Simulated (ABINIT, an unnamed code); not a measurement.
# MgH2O2 (C2): G0W0 with ABINIT, start to end, part 3 of 3

Aim: the G0W0 gap of MgH2O2 (C2) on LDA, step by step.

ABINIT 10.8.3; LDA and many-body steps on it, plane waves. Known limits of the many-body steps: not at the basis limit; coarse k mesh.

So far. Step 3 (Bands along the symmetry lines): The gap is 3.968 eV, as in the run before at this level. Step 4 (Empty states on the mesh, 4×4×2 mesh, 54 bands): On this mesh the gap is 3.968 eV.

## 5. Screening, 4×4×2 mesh, 50 bands, screening to 119.7 eV

The RPA dielectric matrix is built and inverted for each q.

This step: RPA screening on LDA, plane waves, norm-conserving pseudopotentials.

Input file run.abi:

```
acell 3*1.0 Angstrom
rprim 
  2.757685000000 -1.585117000000 -0.000000000000
  2.757685000000 1.585117000000 0.000000000000
  -0.421957000000 0.000000000000 4.872083000000
ntypat 3
znucl 12 1 8
natom 5
typat 1 2 2 3 3
xred 
  0.969525000000 0.030475000000 0.000000000000
  0.192992000000 0.412424000000 0.592471000000
  0.587576000000 0.807008000000 0.407529000000
  0.283862000000 0.341340000000 0.784642000000
  0.658660000000 0.716138000000 0.215358000000
pp_dirpath "pseudos"
pseudos "Mg.upf, H.upf, O.upf"
ecut 38
ngkpt 4 4 2
nshiftk 1
shiftk 0 0 0
kptopt 1
chksymbreak 0
istwfk *1
occopt 1
irdwfk 1
optdriver 3
nband 50
ecuteps 4.4
inclvkb 2
awtr 1
symchi 1
indata_prefix "in"
outdata_prefix "out"
tmpdata_prefix "tmp"
```

The run is started by

```sh
$ OMP_NUM_THREADS=1 mpirun -n 4 abinit run.abi > log
```

Numbers of over 12 decimals in the logs are rounded to 6 here.

The program printed:

```text
.Version 10.8.3 of ABINIT. v10.8.2 released Aug 2026.

 Symmetries : space group C2 (#  5); Bravais mC (1-face-center monocl.)
[... echo of the input left out ...]
== DATASET  1 ==================================================================
-   mpi_nproc: 4, omp_nthreads: 1 (-1 if OMP is not activated)

--- !DatasetInfo
iteration_state: {dtset: 1, }
dimensions: {natom: 5, nkpt: 14, mband: 50, nsppol: 1, nspinor: 1, nspden: 1, mpw: 3246, }
cutoff_energies: {ecut:  38.0, pawecutdg:  -1.0, }
electrons: {nelect:   2.40000000E+01, charge:   0.00000000E+00, occopt:   1.00000000E+00, tsmear:   1.00000000E-02, }

 SCREENING: Calculation of the susceptibility and dielectric matrices

 Based on a program developped by R.W. Godby, V. Olevano, G. Onida, and L. Reining.
 Incorporated in ABINIT by V. Olevano, G.-M. Rignanese, and M. Torrent.
.Using double precision arithmetic ; gwpc =  8

[... cell and pseudopotentials left out ...]
--------------------------------------------------------------------------------

 ==== K-mesh for the wavefunctions ====
 Number of points in the irreducible wedge :    14
[... list of points left out ...]
 Together with  2 symmetry operations and time-reversal symmetry
 yields    32 points in the full Brillouin Zone.

 ==== Q-mesh for the screening function ====
 Number of points in the irreducible wedge :    14
[... list of points left out ...]
 Together with  2 symmetry operations and time-reversal symmetry
 yields    32 points in the full Brillouin Zone.

 setmesh: FFT mesh size selected  =    24x   24x   36
          total number of points  =        20736

 vcoul_init : cutoff-mode = AUXILIARY_FUNCTION
 q-points for optical limit:   1
     1)      0.000010    0.000020    0.000030

- screening: taking advantage of time-reversal symmetry
- Maximum band index for partially occupied states nbvw = 12
- Remaining bands to be divided among processors   nbcw = 38
- Number of bands treated by each node ~9

 Number of electrons calculated from density =   24.0000; Expected =   24.0000
 average of density, n =  0.083496
 r_s =    1.4193
 omega_plasma =   27.8732 [eV]

 calculating chi0 at frequencies [eV] :
  1    0.000000E+00    0.000000E+00
  2    0.000000E+00    2.787325E+01

--------------------------------------------------------------------------------
  q-point number  1        q = ( 0.000000, 0.000000, 0.000000) [r.l.u.]
--------------------------------------------------------------------------------
[... chi0 elements left out ...]
 For q-point:  0.000010 0.000020 0.000030
  dielectric constant =   2.5986
  dielectric constant without local fields =   2.8086

  Average fulfillment of the sum rule on Im[epsilon] for q-point    1 :     41.03  [%]
[... wings left out ...]
  q-point number  2        q = ( 0.250000, 0.000000, 0.000000) [r.l.u.]
--------------------------------------------------------------------------------
[... chi0 elements left out ...]
  Average fulfillment of the sum rule on Im[epsilon] for q-point    2 :     50.73  [%]

 [... 12 further q-points ...]
```

Numbers from this step:

- ε∞ with local fields, on this mesh, along the program's q direction: 2.599
- the same without local fields: 2.809
- plasma frequency: 27.87 eV
- plane waves in the screening matrix: 125

Local fields lower ε∞ by 7 %. On a Γ-centred mesh this coarse the value itself is usually too large, while a short band sum pulls it down.

## 6. Self-energy, 4×4×2 mesh, 50 bands, screening to 119.7 eV

The self-energy is evaluated for the states that the input lists, and the levels follow from it, in one-shot runs by the linearised quasiparticle equation.

This step: G0W0 on LDA, plane waves, norm-conserving pseudopotentials.

Edit run.abi of step 5 so:

```diff
@@ -26,8 +26,15 @@
 irdwfk 1
-optdriver 3
+optdriver 4
 nband 50
+gwcalctyp 0
+ecutsigx 38
+symsigma 1
+nkptgw 1
+kptgw 
+  0.0000000000 0.0000000000 0.0000000000
+bdgw 
+  11 14
 ecuteps 4.4
-inclvkb 2
-awtr 1
-symchi 1
+irdscr 1
+ppmodel 1
 indata_prefix "in"
```

The program printed:

```text
.Version 10.8.3 of ABINIT. v10.8.2 released Aug 2026.

 Symmetries : space group C2 (#  5); Bravais mC (1-face-center monocl.)
[... echo of the input left out ...]
== DATASET  1 ==================================================================
-   mpi_nproc: 4, omp_nthreads: 1 (-1 if OMP is not activated)

--- !DatasetInfo
iteration_state: {dtset: 1, }
dimensions: {natom: 5, nkpt: 14, mband: 50, nsppol: 1, nspinor: 1, nspden: 1, mpw: 3246, }
cutoff_energies: {ecut:  38.0, pawecutdg:  -1.0, }
electrons: {nelect:   2.40000000E+01, charge:   0.00000000E+00, occopt:   1.00000000E+00, tsmear:   1.00000000E-02, }

 SIGMA: Calculation of the GW corrections

 Based on a program developped by R.W. Godby, V. Olevano, G. Onida, and L. Reining.
 Incorporated in ABINIT by V. Olevano, G.-M. Rignanese, and M. Torrent.
.Using double precision arithmetic ; gwpc =  8

[... cell and pseudopotentials left out ...]
--------------------------------------------------------------------------------

 ==== K-mesh for the wavefunctions ====
 Number of points in the irreducible wedge :    14
[... list of points left out ...]
 Together with  2 symmetry operations and time-reversal symmetry
 yields    32 points in the full Brillouin Zone.

 ==== Q-mesh for screening function ====
 Number of points in the irreducible wedge :    14
[... list of points left out ...]
 Together with  2 symmetry operations and time-reversal symmetry
 yields    32 points in the full Brillouin Zone.

 vcoul_init : cutoff-mode = AUXILIARY_FUNCTION
 q-points for optical limit:   1
     1)      0.000010    0.000020    0.000030
 setmesh: FFT mesh size selected  =    36x   36x   54
          total number of points  =        69984

 Number of electrons calculated from density =   24.0000; Expected =   24.0000
 average of density, n =  0.083496
 r_s =    1.4193
 omega_plasma =   27.8732 [eV]

 === KS Band Gaps ===
  >>>> For spin  1
   Minimum direct gap =   3.9678 [eV], located at k-point      :   0.0000  0.0000  0.0000
   Fundamental gap    =   3.9678 [eV], Top of valence bands at :   0.0000  0.0000  0.0000
                                       Bottom of conduction at :   0.0000  0.0000  0.0000
 SIGMA fundamental parameters:
 PLASMON POLE MODEL  1
 number of plane-waves for SigmaX                 3215
 number of plane-waves for SigmaC and W            125
 number of plane-waves for wavefunctions          3215
 number of bands                                    50
 number of independent spin polarizations            1
 number of spinorial components                      1
 number of k-points in IBZ                          14
 number of q-points in IBZ                          14
 number of symmetry operations                       2
 number of k-points in BZ                           32
 number of q-points in BZ                           32
 number of frequencies for dSigma/dE                 9
 frequency step for dSigma/dE [eV]                0.25
 number of omega for Sigma on real axis              0
 max omega for Sigma on real axis  [eV]           0.00
 zcut for avoiding poles [eV]                     0.10

 EPSILON^-1 parameters (SCR file):
 dimension of the eps^-1 matrix on file            125
 dimension of the eps^-1 matrix used               125
 number of plane-waves for wavefunctions          3215
 number of bands                                    50
 number of q-points in IBZ                          14
 number of frequencies                               2
 number of real frequencies                          1
 number of imag frequencies                          1

 matrix elements of self-energy operator (all in [eV])

 Perturbative Calculation

--- !SelfEnergy_ee
iteration_state: {dtset: 1, }
kpoint     : [   0.000,    0.000,    0.000, ]
spin       : 1
KS_gap     :    3.968
QP_gap     :    6.866
Delta_QP_KS:    2.898
data: !SigmaeeData |
     Band     E0 <VxcDFT>   SigX SigC(E0)      Z dSigC/dE  Sig(E)    E-E0       E
       11   0.244 -19.618 -25.623   4.447   0.806  -0.241 -20.873  -1.255  -1.011
       12   0.279 -19.664 -25.588   4.401   0.806  -0.240 -20.892  -1.228  -0.949
       13   4.247 -11.595  -6.750  -2.909   0.863  -0.159  -9.924   1.671   5.917
       14   8.714  -9.711  -4.378  -3.233   0.871  -0.148  -7.882   1.829  10.543

== END DATASET(S) ==============================================================
================================================================================

 -outvars: echo values of variables after computation  --------
           etotal      0.0000000000E+00
            nband          50
             nkpt          14
          spgroup           5
 [... the other variables as echoed above ...]

 Calculation completed.
```

This step gave:

```
G0W0 gap on the points computed              : 6.866 eV
starting gap on the mesh                     : 3.968 eV
k of the valence top                         : 0, 0, 0
k of the conduction bottom                   : 0, 0, 0
Z at the valence top                         : 0.806
Z at the conduction bottom                   : 0.863
least direct G0W0 gap on the computed points : 6.866 eV
```

The gap on the mesh goes from 3.97 eV to 6.87 eV, a correction of +2.90 eV.

Limits: finite bands, cutoff and mesh; coarse k mesh. v1 is the top filled band, c1 the lowest empty one. The levels before and after the correction (eV, zero at the valence-band top of each column):

```csv
,conduction bottom,valence top
Kohn-Sham,3.97,0.00
G0W0,6.87,0.00
```

```csv
,level,energy (eV)
Kohn-Sham,Γ v2,-0.035
Kohn-Sham,Γ v1,0.000
Kohn-Sham,Γ c1,3.968
Kohn-Sham,Γ c2,8.435
G0W0,Γ v2,-0.062
G0W0,Γ v1,0.000
G0W0,Γ c1,6.866
G0W0,Γ c2,11.492
```

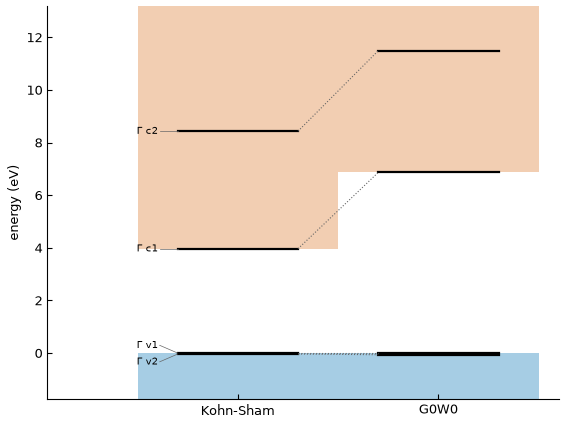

Levels before and after the correction. Shaded: valence and conduction bands.

## 8. Outcome

```
LDA gap              : 3.97 eV, direct
G0W0 gap on the mesh : 6.87 eV
GW settings          : 4×4×2 mesh, 50 bands, screening to 119.7 eV, Godby-Needs plasmon pole
known limits         : not at the basis limit; coarse k mesh
```

What this shows: G0W0 moves the gap on the mesh from 3.97 eV to 6.87 eV (+2.90 eV), with Z of 0.81 and 0.86 at the edges. Local fields lower the RPA ε∞ on this mesh from 2.81 to 2.60; a Γ-centred mesh this coarse tends to raise both, most where the direct gap is narrow, while a short band sum lowers them. Only 1 of the mesh's irreducible points was corrected, so a valley elsewhere could overtake. The dearest step here is «ground state». Bands and cutoff are finite, so the gap is not at the basis limit. The miss can reach some tenths of an eV and take either sign; the mesh is an error of its own. In the G0W0 run levels were corrected at 1 k point alone, so a gap called «on the mesh» is the least over those, and an edge elsewhere would be missed. The 4×4×2 mesh is coarse for this cell, which bears on the long-range parts of exchange and screening.

[Paths, hosts, dates, memory and timing lines, banners, echoed tables and standing remarks are left out of the program output.]

[Logs are printed without paths, hosts, clocks, repeated set-up lines and the standing remarks that a program may print on its own settings, such as how far it seeks lower states.]

[Runs of the session that timed out or met a known fault of the program may be left out.]

[Hosts, paths, dates, database ids (printed as entryN), source tags and the programs' standing remarks are cut or masked in the printed files.]

[G0W0 gaps are taken among the corrected bands and points alone; a level outside them can change the order at an edge.]

[Where the unnamed code stands beside ABINIT at settings called matched, ABINIT's density can come from a denser mesh and the files from another edition; pairs whose starting gaps differed by over 0.03 eV were left out, so agreement reads better than it is.]
